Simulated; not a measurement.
**GeNH₃ (singlet): inputs that go wrong at distance Ge1–H4 = 1.706 Å**

2 inputs are run for GeNH₃ (singlet) as typed; the log has to tell whether the result can be used and what must change.

Computed with an electronic-structure code, Gaussian basis. Level: the settings change from run to run.

### 1 The geometry

The geometry derives from a PBE0/def2-TZVP stationary point (not a proven minimum). One bond is set to the value named and the two fragments are kept rigid. No spin-orbit coupling is included. The filled d shell of Ge counts as core when cores are frozen.

5 atoms, charge 0, spin multiplicity 1.

Atoms are counted from 1 here; the program's logs count them from 0.

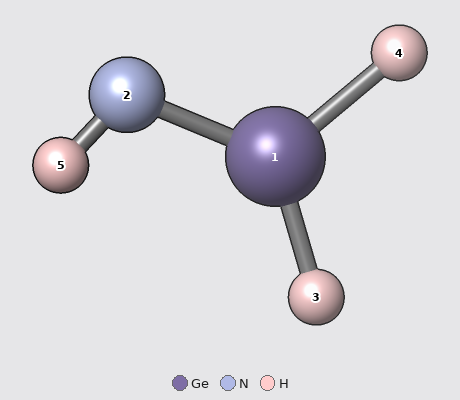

The structure; germanium purple, nitrogen light blue, hydrogen pink; atoms are numbered from 1 in the order of the file.

As a file:

```csv
atom,x (Å),y (Å),z (Å)
Ge1,0.0000,0.0152,0.2692
N2,0.0000,-0.1268,-1.4283
H3,0.0000,1.2943,1.1315
H4,0.0000,-1.4220,1.1883
H5,0.0000,0.7923,-1.8712
```

### 2 Attempt 1

Contents of in.yaml:

```yaml
crystal:
  periodic: [false, false, false]
  atoms:
    - {symbol: Ge, position_ang: [0.000000, 0.015228, 0.269190]}
    - {symbol: N, position_ang: [0.000000, -0.126796, -1.428327]}
    - {symbol: H, position_ang: [0.000000, 1.294312, 1.131480]}
    - {symbol: H, position_ang: [0.000000, -1.421999, 1.188327]}
    - {symbol: H, position_ang: [0.000000, 0.792250, -1.871157]}
basis:
  gaussian: {orbitals: aug-cc-pVDZ}
correlation: {active_space: {ras: {orbitals: [6, 0, 65], electrons: 12, max_holes: 2, max_particles: 2}, fixed_orbitals: true}}
output: {forces: true}
```

Launch:

```sh
dft run in.yaml --threads 1 --pin off --events-out ev --progress --plain --max-ram 2393MiB
```

Standard output:

```text
Functional definition: HF
  name "HF"
  cite "Fock, Z. Phys. 61, 126 (1930) doi:10.1007/BF01340294"
  parent pbe
  exchange = exact_x
  correlation = 0
889 factors; integrals over basis functions are off by at most 1.1e-3 eV
mean field evaluation 1: about -57995.1870 eV, gradient 4.4e1 eV
mean field evaluation 2: about -57995.1880 eV, gradient 4.4e1 eV
mean field evaluation 4: about -57999.8204 eV, gradient 3.2e0 eV
mean field evaluation 8: about -57999.8782 eV, gradient 1.5e-1 eV
mean field -57999.87856697 eV, -2131.4562236064 hartree, gradient 2.2e-6 eV, S^2 0.000000; 0 other end points of the search recorded, 0 dependent functions left out
reference -57999.87856697 eV, -2131.4562236064 hartree; 21, 21 occupied and 65, 65 virtual orbitals, 889 factors
Error: with vectors over 115241 determinants and the model space of their search the run needs 2.63 GiB of the host's memory, and 2.33 GiB are given
refused for memory
```

Run time: 1.8 s. Hardware: 1 thread of Arm Neoverse V2, shared host.

What is wrong: The program refused it for memory. The method needs more than --max-ram allows. Cure: a smaller space or basis, or more memory.

### 3 Attempt 2

Contents of in.yaml:

```yaml
crystal:
  periodic: [false, false, false]
  atoms:
    - {symbol: Ge, position_ang: [0.000000, 0.015228, 0.269190]}
    - {symbol: N, position_ang: [0.000000, -0.126796, -1.428327]}
    - {symbol: H, position_ang: [0.000000, 1.294312, 1.131480]}
    - {symbol: H, position_ang: [0.000000, -1.421999, 1.188327]}
    - {symbol: H, position_ang: [0.000000, 0.792250, -1.871157]}
basis:
  gaussian: {orbitals: cc-pVDZ, point_charges: [{charge: 0.50, position_ang: [3.892, -0.139, 0.482]}]}
correlation: {method: fic_mrcisd_q, electrons: outside_noble_gas, active_space: {window: {electrons: 2, orbitals: 2}, places: [1, 2]}}
accuracy: high
```

Launched as before.

Standard output:

```text
Error: invalid value for `correlation.active_space`: name one of window, places and ras
```

It took 0.03 s on 1 thread of Arm Neoverse V2, shared host.

**Diagnosis.** The run was refused. The active space is defined twice. Fix: keep one definition.

### 4 Summary

```csv
attempt,level,ended,cause,time
1,CISD/aug-cc-pVDZ,out of memory,the method needs more than --max-ram allows,1.8 s
2,"MRCISD+Q(2,2)/cc-pVDZ",refused,the active space is defined twice,0.03 s
```

1 out of memory, 1 refused.
